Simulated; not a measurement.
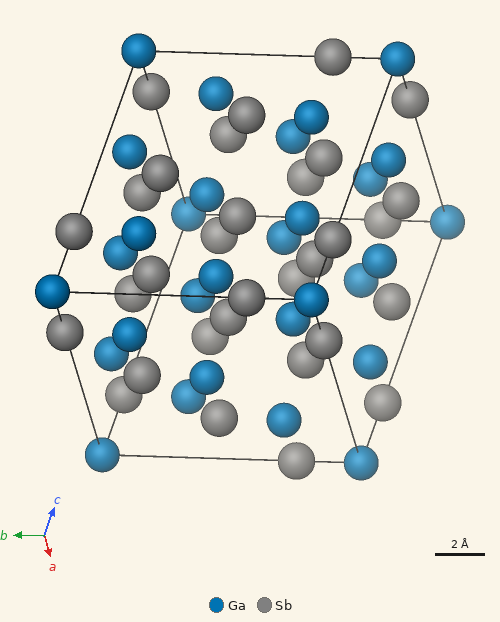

Figure 1. The starting structure (spheres-only view of the cell of the calculation, seen at an oblique angle).

Geometry relaxation, with input and output: Ga15Sb16 (part 1 of 3)

- system: Ga15Sb16 (defect cell, 31 atoms in the cell)
- method: DFT PBE, scalar-relativistic, plane waves, PAW, no spin polarisation

The structure derives from an entry of the Crystallography Open Database.

Output
```
Engine: dft, x86_64-unknown-linux-gnu
Pseudopotentials: kind: paw
Pseudopotential: Ga, paw, valence charge 13, recommended cutoff 420 eV (normal), Ga.paw
Pseudopotential: Sb, paw, valence charge 15, recommended cutoff 420 eV (normal), Sb.paw
Functional definition: PBE
  parameter kappa = 0.804
  parameter beta = 0.06672455060314922
  exchange = pbe_x(kappa = kappa, mu = beta*pi^2/3)
  correlation = pbe_c(beta = beta)
Crystal: 31 atoms, lattice volume = 959.711 Å³
Basis set: ecut = 420 eV, 18749 PW (Γ), exchange–correlation on 144×144×144 points (8 copies of the dense FFT grid, shifted against one another)
Bands: 261, of which v1, the nominal top of the filled ones, is band 218 counted from 1 (217 counted from 0)
Symmetry: 24 space group operations
Space group: I-43m (ITA 217), of the structure as read, at distance tolerance 9.9e-5 Å
k-points: 4 of 27 (time reversal used)
Non-local potential: Ga, projectors of the file, l = 0: 2, l = 1: 2, l = 2: 3, l = 3: 1
Non-local potential: Sb, projectors of the file, l = 0: 2, l = 1: 2, l = 2: 2, l = 3: 2
PAW form: soft (Blöchl's): semilocal exchange-correlation on the pseudo side does not see the compensation charge
PAW one-centre angular grid: Ga, 590 points (default); XC on 64 Gauss nodes
PAW one-centre angular grid: Sb, 590 points (default); XC on 64 Gauss nodes
Initial density: superposition of atomic densities (neutral atoms: chi_scale 0, normalization atom), corrected by the library's trained network
Initial wavefunctions: pseudopotential atomic-orbital guess
Functional: x = pbe(κ = 0.804, μ = 0.2195149727645171), c = pbe(β = 0.06672455060314922)
SCF iter   1: F=—  HF=-160500.003424 eV  |F-HF|=—  |Δ(HF+E_count)|=         —  Δρ=2.22e-3  dr2=2.08e-1  ethr=1.77e-3  ⟨swp⟩=6.0  Hψ=3792  notcnv=0  defer=8
preconditioner: auto → LDOS  [metal: Δε(μ)=0.071 eV  Ē_g=13.317 eV  σ=0.100 eV  W_gap=0.38  n_scr=224 (ndim 8)  ℏωp=19.9 eV  f_vac=0.101  D(μ)=15.91/eV (n_scr^D=78)  β→1.0]
SCF iter   2: F=—  HF=-160499.954790 eV  |F-HF|=—  |Δ(HF+E_count)|=   4.86e-2  Δρ=1.59e-3  dr2=6.12e-2  ethr=4.77e-5  ⟨swp⟩=2.0  Hψ=1838  notcnv=0  defer=36
SCF iter   3: F=—  HF=-160499.955432 eV  |F-HF|=—  |Δ(HF+E_count)|=   6.42e-4  Δρ=1.48e-3  dr2=3.64e-2  ethr=1.41e-5  ⟨swp⟩=2.0  Hψ=1531  notcnv=0  defer=36
SCF iter   4: F=—  HF=-160499.942246 eV  |F-HF|=—  |Δ(HF+E_count)|=   1.32e-2  Δρ=4.92e-4  dr2=8.20e-3  ethr=8.38e-6  ⟨swp⟩=2.0  Hψ=1499  notcnv=0  defer=36
SCF iter   5: F=—  HF=-160499.940844 eV  |F-HF|=—  |Δ(HF+E_count)|=   1.40e-3  Δρ=2.67e-4  dr2=1.66e-3  ethr=1.88e-6  ⟨swp⟩=2.0  Hψ=1523  notcnv=0  defer=36
SCF iter   6: F=—  HF=-160499.940547 eV  |F-HF|=—  |Δ(HF+E_count)|=   2.97e-4  Δρ=8.02e-5  dr2=5.52e-5  ethr=3.82e-7  ⟨swp⟩=2.0  Hψ=1537  notcnv=0  defer=36
SCF iter   7: F=-160499.940553 eV  HF=-160499.940551 eV  |F-HF|=1.60e-6  |Δ(HF+E_count)|=   4.58e-6  Δρ=2.41e-5  dr2=6.83e-6  ethr=2.30e-9  ⟨swp⟩=15.2  Hψ=10006  notcnv=0
SCF 1 converged in 7 iterations: F = -160499.940553 eV  dr2 = 6.83e-6
  greatest PAW one-centre occupation: 0.996 electrons in one spin orbital (limit 2), on the Sb atom at site 22 (counted from 0), in its partial waves of l = 2
relax step   1: F+E_penalty+E_count = -160499.94055283 eV  Δ(F+E_penalty+E_count) = +0.000e0 eV  max|allowed force component| = 1.845e-1 eV/Å  Δτ_max = 0.0000 Å  (7 SCF iters, dr2 threshold 1.00e-5 eV, accepted)
Initial density: handed on by an earlier stage of this run
Initial wavefunctions: those handed on with the density
iter 1 solved again at ethr=1.77e-5 eV; its pass at ethr=3.10e-3 eV (dr2=7.68e-2 eV) is discarded
SCF iter   1: F=—  HF=-160500.199161 eV  |F-HF|=—  |Δ(HF+E_count)|=         —  Δρ=4.54e-3  dr2=7.70e-2  ethr=1.77e-5  ⟨swp⟩=2.0  Hψ=3719  notcnv=0  defer=118
preconditioner: auto → LDOS  [metal: Δε(μ)=0.025 eV  Ē_g=13.270 eV  σ=0.100 eV  W_gap=0.14  n_scr=224 (ndim 8)  ℏωp=19.9 eV  f_vac=0.086  D(μ)=22.37/eV (n_scr^D=140)  β→1.0]
SCF iter   2: F=—  HF=-160500.202372 eV  |F-HF|=—  |Δ(HF+E_count)|=   3.21e-3  Δρ=1.19e-3  dr2=1.55e-2  ethr=1.77e-5  ⟨swp⟩=2.0  Hψ=1534  notcnv=0  defer=118
SCF iter   3: F=—  HF=-160500.200092 eV  |F-HF|=—  |Δ(HF+E_count)|=   2.28e-3  Δρ=5.12e-4  dr2=5.29e-3  ethr=3.57e-6  ⟨swp⟩=2.0  Hψ=1773  notcnv=0  defer=118
SCF iter   4: F=—  HF=-160500.199143 eV  |F-HF|=—  |Δ(HF+E_count)|=   9.49e-4  Δρ=2.06e-4  dr2=1.56e-3  ethr=1.22e-6  ⟨swp⟩=2.0  Hψ=1533  notcnv=0  defer=118
SCF iter   5: F=—  HF=-160500.198889 eV  |F-HF|=—  |Δ(HF+E_count)|=   2.54e-4  Δρ=1.62e-4  dr2=6.02e-4  ethr=3.59e-7  ⟨swp⟩=2.0  Hψ=1453  notcnv=0  defer=118
SCF iter   6: F=—  HF=-160500.198765 eV  |F-HF|=—  |Δ(HF+E_count)|=   1.24e-4  Δρ=6.61e-5  dr2=1.76e-4  ethr=1.38e-7  ⟨swp⟩=2.0  Hψ=1453  notcnv=0  defer=118
SCF iter   7: F=—  HF=-160500.198736 eV  |F-HF|=—  |Δ(HF+E_count)|=   2.83e-5  Δρ=2.51e-5  dr2=1.44e-5  ethr=4.05e-8  ⟨swp⟩=2.0  Hψ=1114  notcnv=0  defer=118
SCF iter   8: F=-160500.198739 eV  HF=-160500.198738 eV  |F-HF|=7.47e-8  |Δ(HF+E_count)|=   2.00e-6  Δρ=6.10e-6  dr2=5.51e-7  ethr=4.89e-10  ⟨swp⟩=15.0  Hψ=8223  notcnv=0
SCF 2 converged in 8 iterations: F = -160500.198739 eV  dr2 = 5.51e-7
relax step   2: F+E_penalty+E_count = -160500.19873853 eV  Δ(F+E_penalty+E_count) = -2.582e-1 eV  max|allowed force component| = 1.009e-1 eV/Å  Δτ_max = 0.1950 Å  (8 SCF iters, dr2 threshold 2.13e-6 eV, accepted)
SCF iter   1: F=—  HF=-160500.244777 eV  |F-HF|=—  |Δ(HF+E_count)|=         —  Δρ=4.84e-3  dr2=1.04e-1  ethr=1.96e-4  ⟨swp⟩=5.5  Hψ=2660  notcnv=0  defer=125
preconditioner: auto → LDOS  [metal: Δε(μ)=0.046 eV  Ē_g=13.215 eV  σ=0.100 eV  W_gap=0.25  n_scr=224 (ndim 8)  ℏωp=19.9 eV  f_vac=0.085  D(μ)=17.63/eV (n_scr^D=86)  β→1.0]
SCF iter   2: F=—  HF=-160500.244451 eV  |F-HF|=—  |Δ(HF+E_count)|=   3.26e-4  Δρ=1.34e-3  dr2=2.22e-2  ethr=2.39e-5  ⟨swp⟩=2.0  Hψ=1844  notcnv=0  defer=139
SCF iter   3: F=—  HF=-160500.241104 eV  |F-HF|=—  |Δ(HF+E_count)|=   3.35e-3  Δρ=5.98e-4  dr2=5.49e-3  ethr=5.10e-6  ⟨swp⟩=2.0  Hψ=1772  notcnv=0  defer=139
SCF iter   4: F=—  HF=-160500.239494 eV  |F-HF|=—  |Δ(HF+E_count)|=   1.61e-3  Δρ=1.72e-4  dr2=5.05e-4  ethr=1.26e-6  ⟨swp⟩=2.0  Hψ=1771  notcnv=0  defer=139
SCF iter   5: F=—  HF=-160500.239217 eV  |F-HF|=—  |Δ(HF+E_count)|=   2.78e-4  Δρ=6.95e-5  dr2=4.12e-5  ethr=1.16e-7  ⟨swp⟩=2.0  Hψ=1531  notcnv=0  defer=139
SCF iter   6: F=—  HF=-160500.239207 eV  |F-HF|=—  |Δ(HF+E_count)|=   9.78e-6  Δρ=2.01e-5  dr2=1.13e-5  ethr=9.46e-9  ⟨swp⟩=2.0  Hψ=1451  notcnv=0  defer=139
SCF iter   7: F=—  HF=-160500.239207 eV  |F-HF|=—  |Δ(HF+E_count)|=   5.43e-7  Δρ=9.35e-6  dr2=3.33e-6  ethr=2.60e-9  ⟨swp⟩=2.0  Hψ=1102  notcnv=0  defer=139
SCF iter   8: F=-160500.239207 eV  HF=-160500.239207 eV  |F-HF|=2.93e-7  |Δ(HF+E_count)|=   3.04e-7  Δρ=3.61e-6  dr2=3.55e-7  ethr=1.46e-10  ⟨swp⟩=14.8  Hψ=8389  notcnv=0
SCF 3 converged in 8 iterations: F = -160500.239207 eV  dr2 = 3.55e-7
relax step   3: F+E_penalty+E_count = -160500.23920669 eV  Δ(F+E_penalty+E_count) = -4.047e-2 eV  max|allowed force component| = 7.093e-2 eV/Å  Δτ_max = 0.1977 Å  (8 SCF iters, dr2 threshold 6.36e-7 eV, accepted)
SCF iter   1: F=—  HF=-160500.270704 eV  |F-HF|=—  |Δ(HF+E_count)|=         —  Δρ=2.60e-3  dr2=3.01e-2  ethr=5.37e-5  ⟨swp⟩=4.0  Hψ=2388  notcnv=0  defer=143
preconditioner: auto → LDOS  [metal: Δε(μ)=0.007 eV  Ē_g=13.235 eV  σ=0.100 eV  W_gap=0.04  n_scr=224 (ndim 8)  ℏωp=19.9 eV  f_vac=0.083  D(μ)=18.17/eV (n_scr^D=86)  β→1.0]
SCF iter   2: F=—  HF=-160500.269331 eV  |F-HF|=—  |Δ(HF+E_count)|=   1.37e-3  Δρ=7.48e-4  dr2=9.63e-3  ethr=6.92e-6  ⟨swp⟩=2.2  Hψ=2076  notcnv=0  defer=143
SCF iter   3: F=—  HF=-160500.267624 eV  |F-HF|=—  |Δ(HF+E_count)|=   1.71e-3  Δρ=2.92e-4  dr2=1.51e-3  ethr=2.21e-6  ⟨swp⟩=2.0  Hψ=1773  notcnv=0  defer=143
SCF iter   4: F=—  HF=-160500.267215 eV  |F-HF|=—  |Δ(HF+E_count)|=   4.09e-4  Δρ=6.97e-5  dr2=1.01e-4  ethr=3.48e-7  ⟨swp⟩=2.0  Hψ=1773  notcnv=0  defer=143
SCF iter   5: F=—  HF=-160500.266994 eV  |F-HF|=—  |Δ(HF+E_count)|=   2.21e-4  Δρ=2.89e-5  dr2=1.95e-5  ethr=2.31e-8  ⟨swp⟩=2.0  Hψ=1339  notcnv=0  defer=143
SCF iter   6: F=—  HF=-160500.266992 eV  |F-HF|=—  |Δ(HF+E_count)|=   2.06e-6  Δρ=1.18e-5  dr2=4.11e-6  ethr=4.49e-9  ⟨swp⟩=2.0  Hψ=1773  notcnv=0  defer=143
SCF iter   7: F=-160500.266989 eV  HF=-160500.266991 eV  |F-HF|=1.65e-6  |Δ(HF+E_count)|=   4.88e-7  Δρ=7.80e-6  dr2=1.49e-6  ethr=3.46e-10  ⟨swp⟩=16.0  Hψ=9449  notcnv=0
SCF 4 converged in 7 iterations: F = -160500.266989 eV  dr2 = 1.49e-6
  greatest PAW one-centre occupation: 0.996 electrons in one spin orbital (limit 2), on the Sb atom at site 21 (counted from 0), in its partial waves of l = 2
relax step   4: F+E_penalty+E_count = -160500.26698950 eV  Δ(F+E_penalty+E_count) = -2.778e-2 eV  max|allowed force component| = 3.285e-2 eV/Å  Δτ_max = 0.0739 Å  (7 SCF iters, dr2 threshold 1.50e-6 eV, accepted)
SCF iter   1: F=—  HF=-160500.268598 eV  |F-HF|=—  |Δ(HF+E_count)|=         —  Δρ=3.70e-4  dr2=6.33e-4  ethr=1.65e-6  ⟨swp⟩=4.0  Hψ=2629  notcnv=0  defer=143
preconditioner: auto → LDOS  [metal: Δε(μ)=0.040 eV  Ē_g=13.227 eV  σ=0.100 eV  W_gap=0.21  n_scr=224 (ndim 8)  ℏωp=19.9 eV  f_vac=0.084  D(μ)=18.64/eV (n_scr^D=86)  β→1.0]
SCF iter   2: F=—  HF=-160500.268561 eV  |F-HF|=—  |Δ(HF+E_count)|=   3.78e-5  Δρ=1.01e-4  dr2=1.63e-4  ethr=1.46e-7  ⟨swp⟩=2.0  Hψ=2076  notcnv=0  defer=143
SCF iter   3: F=—  HF=-160500.268541 eV  |F-HF|=—  |Δ(HF+E_count)|=   1.94e-5  Δρ=4.47e-5  dr2=3.75e-5  ethr=3.76e-8  ⟨swp⟩=2.0  Hψ=1773  notcnv=0  defer=143
SCF iter   4: F=—  HF=-160500.268343 eV  |F-HF|=—  |Δ(HF+E_count)|=   1.98e-4  Δρ=1.18e-5  dr2=2.91e-6  ethr=8.62e-9  ⟨swp⟩=2.0  Hψ=1773  notcnv=0  defer=143
SCF iter   5: F=—  HF=-160500.268342 eV  |F-HF|=—  |Δ(HF+E_count)|=   5.31e-7  Δρ=4.92e-6  dr2=2.28e-7  ethr=6.69e-10  ⟨swp⟩=2.0  Hψ=1453  notcnv=0  defer=143
SCF iter   6: F=-160500.268342 eV  HF=-160500.268342 eV  |F-HF|=2.67e-8  |Δ(HF+E_count)|=   8.90e-8  Δρ=1.35e-6  dr2=3.40e-8  ethr=2.30e-11  ⟨swp⟩=15.0  Hψ=7792  notcnv=0
SCF 5 converged in 6 iterations: F = -160500.268342 eV  dr2 = 3.40e-8
relax step   5: F+E_penalty+E_count = -160500.26834208 eV  Δ(F+E_penalty+E_count) = -1.353e-3 eV  max|allowed force component| = 5.363e-3 eV/Å  Δτ_max = 0.0075 Å  (6 SCF iters, accepted)
```

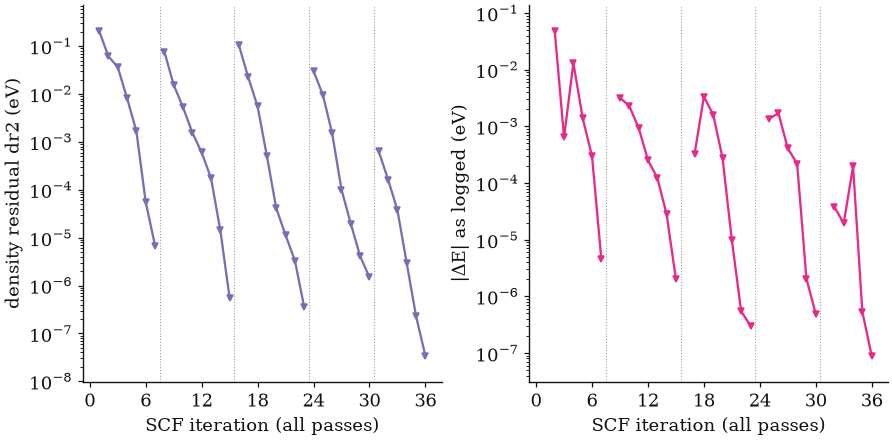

Figure 2. Convergence of the self-consistent field: density residual dr2 and size of the energy change against the SCF iteration. The dotted lines part the SCF passes of the relaxation: geometry steps, rejected trials and re-solves on a re-selected basis. The 5 passes take 6 to 8 iterations each, 36 in all.

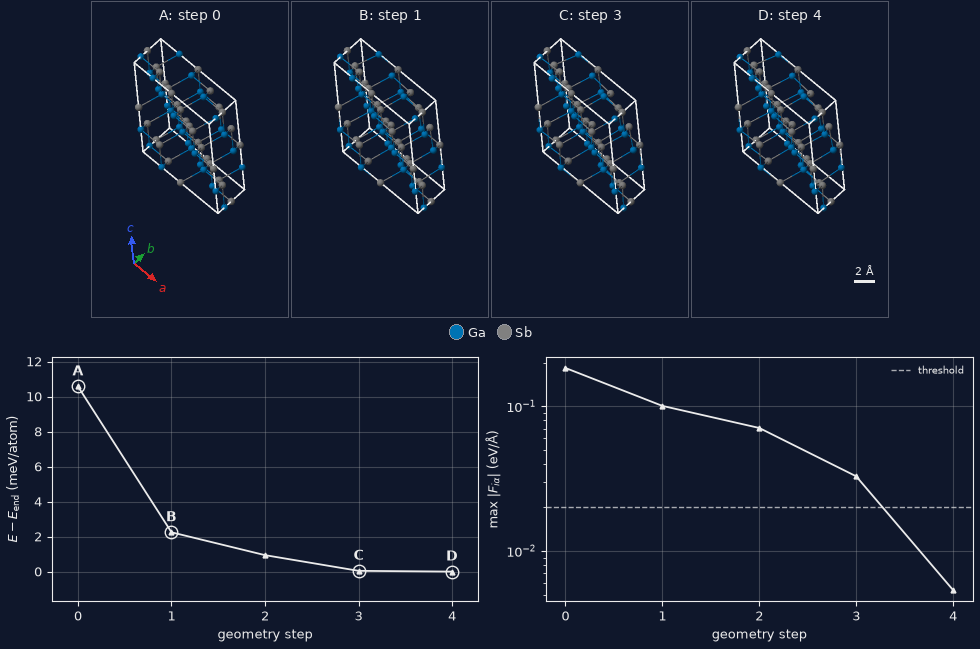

Figure 3. Frames of the relaxation (ball-and-stick view of the cell of the calculation (origin shifted), seen slightly off an axis) above the curves, on which the letters mark them (the first geometry is step 0 here and step 1 in the log).

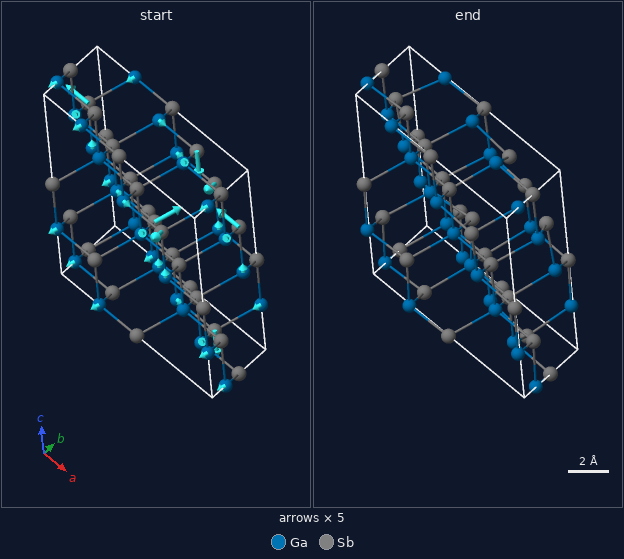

Figure 4. Before (left) and after (right) the relaxation, at one scale (ball-and-stick view of the cell of the calculation (origin shifted), seen slightly off an axis). The teal arrows give the displacements, magnified 5 times. The largest moves, 0.33 Å, are those of Sb17, Sb20, Sb22 and Sb23. By element the largest moves are Sb 0.33 Å, Ga 0.10 Å. The cell doesn't change. Distances before and after: Ga10–Sb16 2.691 → 2.716 Å, Ga10–Sb17 2.691 → 2.713 Å. Among the angles that change: Sb17–Ga11–Sb27 109.5° → 117.5°, Ga3–Sb22–Ga6 109.5° → 102.3°, Sb30–Ga11–Sb31 109.5° → 106.4°. After 4 geometry steps the energy has fallen by 10.6 meV per atom. Largest force component: 0.18 eV/Å at the start, 0.0054 eV/Å at the end. (Atoms are counted from 1 in the order of the input.)

```
SCF converged after 6 iterations
Free energy (F): -160500.268342 eV
Harris-Foulkes:  -160500.268342 eV  (|F-HF|=2.67e-8)
Internal energy: -160500.175449 eV  (E = F + TS)
E sigma→0 (E₀):  -160500.221896 eV
Entropy (-TS):   -0.092893 eV (-2.997 meV/atom)
Fermi energy:    6.440704 eV
--- Per-component energies (eV) ---
  E_band       = -4448.597157
  E_kinetic    = 5021.907031
  E_local      = -61780.790728  (includes V_loc(G=0)·N_el)
  E_nonlocal   = 12159.075124
  E_hartree    = 28308.802289
  E_xc         = -3234.798892
  E_vxc        = -2386.651291  (∫ρ·V_xc dr)
  E_paw        = -103036.559237  (= ΣΔE_a)
  E_vpaw       = -14079.742322  (= ΣTr[D̂ρ^β])
  E_aug_tail   = -0.001733  (compensation charges beyond the density's cutoff)
  E_ewald      = -37937.809303
  E_smearing   = -0.092893  (= −TS)
  E_closure    = -0.000000  (closes the sum)
  Σ components = -160500.268342   (vs F -160500.268342, Δ=0.00e0)
```

Cost: the PBE relaxation behind this (31 atoms in its input) took 4 min of wall time on 4 threads of Intel Xeon Platinum 8375C (Ice Lake), with a peak memory of 4.1 GiB. The command was `dft run input.yaml --threads 4 --pin off --max-ram 10240MiB --backend cpu --events-out ev --progress --plain --runs-dir out`. The host was shared with other jobs. The program was a development build.
